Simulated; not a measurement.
System: YFeO3, space group Cmcm.

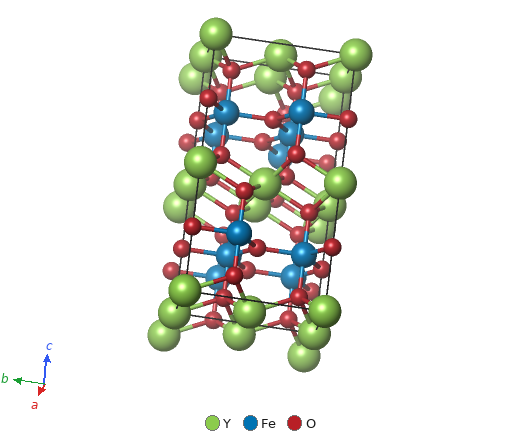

The structure (yttrium green, iron blue, oxygen red). 2×1×1 conventional cells are drawn. Some periodic images of atoms are drawn too.

```
Y Fe O
1.0
     1.77181   -3.06472    0.00000
     1.77181    3.06472    0.00000
     0.00000    0.00000   11.63338
Y Fe O
2 2 6
Cartesian
  0.0000 0.0000 0.0000
  0.0000 0.0000 5.8167
  1.7718 1.0293 2.9083
  1.7718 -1.0293 8.7250
  1.7718 3.0571 8.7250
  1.7718 -3.0571 2.9083
  1.7718 -1.0215 10.6437
  1.7718 1.0215 4.8270
  1.7718 1.0215 0.9897
  1.7718 -1.0215 6.8064
```

Level of theory: PBEsol with U = 4.5 eV on Fe d; plane-wave spin-polarised DFT, collinear, default PAW files, self-consistent single point. Run with cutoff 420 eV, 10×10×4 k-mesh, Fermi-Dirac occupations, smearing width 0.1 eV, initial order ferro ++, supercell matrix ([1, 0, 0], [0, 1, 0], [0, 0, 1]), start orbitals atoms, PAW set soft 2, starting moments 0 0 4 4 0 0 0 0 0 0 μB. The run is spin-polarised. Functional: PBEsol with U = 4.5 eV on Fe d. The cell is a computed entry of a database, at its computed volume; whether it is the phase that this substance takes at low temperature was not checked, so the results belong to this structure alone.

In doubt: warnings of the run leave room for a lower electronic state, so energies may not be the lowest and differences between runs may mislead.

**Question.** Give the site moment at this level of theory.

The site moments add up to 8.84 μB, near the cell's 9.99 μB; the rest lies between the atoms. Symmetry leaves 4 kinds of site among the 10 atoms, and equivalent atoms carry values of equal size. Of the site moment by atom, the largest in size is 3.84 μB, on Fe3.

Site moment by atom:

```
atom  site moment (μB)
  Y1              0.01
  Y2              0.01
 Fe3              3.84
 Fe4              3.84
  O5              0.32
  O6              0.32
  O7              0.12
  O8              0.12
  O9              0.12
 O10              0.12
```

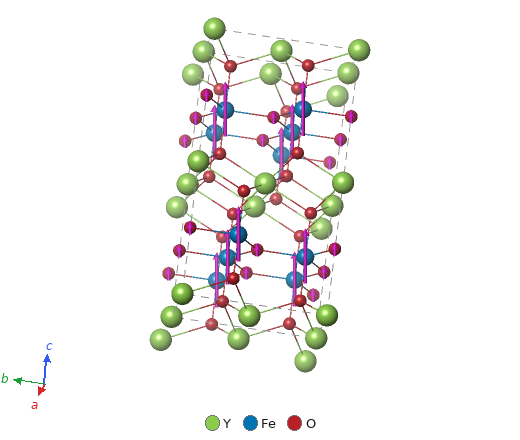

Site moment as arrows, the longest 3.84 μB. Up and down stand for the sign. Arrows give size and sign along the axis of quantisation, drawn up and down the page. Each arrow also spans its atom, so small moments look longer than they are. 2×1×1 conventional cells are drawn.

Measured cost: 34 s on 8 threads of Arm Neoverse N1, shared host (SCF, PBEsol+U, spin-polarised, YFeO3, 10 atoms, k-mesh 10×10×4, cutoff 420 eV).

[Logs and program files are shortened in this print: banners, set-up blocks, solver, clock and traceback lines can be left out without a mark of their own.]

[Logs are printed without paths, hosts, clocks, repeated set-up lines and the standing remarks that a program may print on its own settings, such as how far it seeks lower states.]

[Hosts, paths, dates, database ids (printed as entryN), source tags and the programs' standing remarks are cut or masked in the printed files.]

[Where a cell is said to come from a database of computed structures, the database is the Materials Project.]
